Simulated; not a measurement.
# Relaxation around a Li vacancy in LiMgVO₄

A Li vacancy in LiMgVO₄, a crystal with space group Cmcm: charge state +1, in a supercell of 55 atoms whose total spin moment was set to 2 μB. The atoms were relaxed with PBEsol.

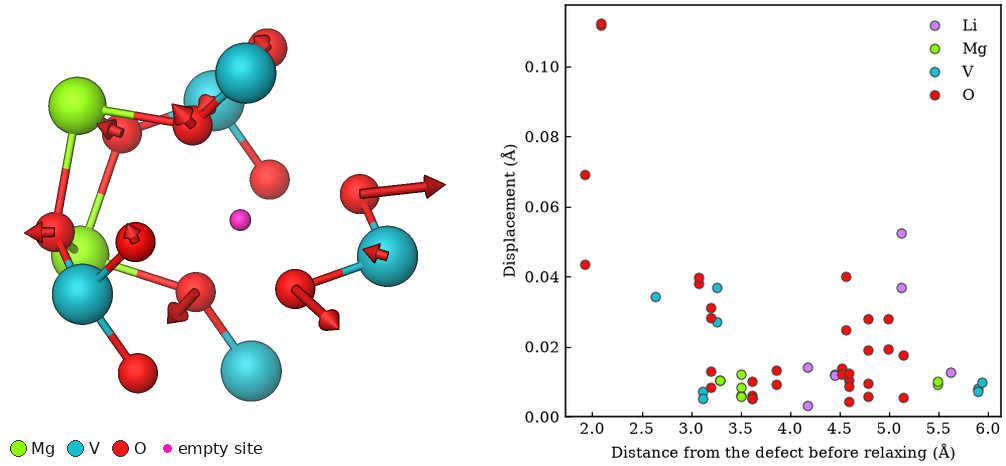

Left: the surroundings of the defect before relaxing, with arrows 13 times as long as the displacements. Right: how far each atom moves.

The nearest neighbours of the empty site are four O. Their distance from it grows from 2.01 to 2.09 Å on average. The largest displacement is 0.11 Å; beyond 4.2 Å, half the shortest distance between a defect and its periodic image, no atom moves by more than 0.06 Å.

The run (relaxation of atoms, PBEsol, spin-polarised, Li7Mg8V8O32, 55 atoms, charge +1, k-mesh 1×1×1, cutoff 420 eV) took 3.4 min on 4 threads of Arm Neoverse V1, shared host.
